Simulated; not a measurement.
# How the atoms sit in LuBi₂ClO₄

LuBi₂ClO₄ (space group P4/mmm, No. 123); a = 3.830 Å and c = 8.953 Å. The picture shows the structure after relaxing cell and atoms with r²SCAN.

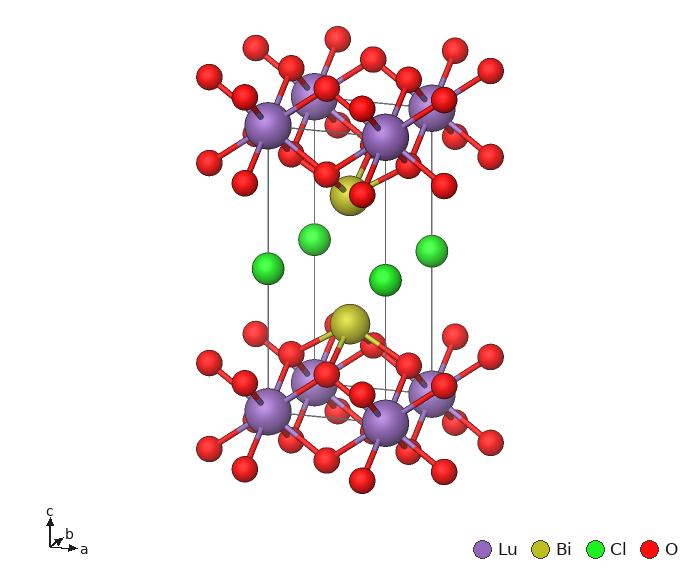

The frame is the conventional cell. Atoms beyond the cell are drawn where they complete the neighbours of those inside.

Around each Lu lie eight O, at the corners of a regular cube, 2.34 Å away. Around each Bi lie four O, 2.22 Å away. The LuO₈ cubes share edges with one another. Each O is bound to two Bi and two Lu.

The conventional cell holds 1 formula unit in 131.4 Å³, which makes a density of 8.75 g/cm³.

Cost of the run (cell relaxation, r2SCAN, LuBi2ClO4, 8 atoms, k-mesh 8×8×4, cutoff 500 eV): 6.6 s of wall time on 1 × NVIDIA GB200 with 16 threads of Arm Neoverse V2, shared host.
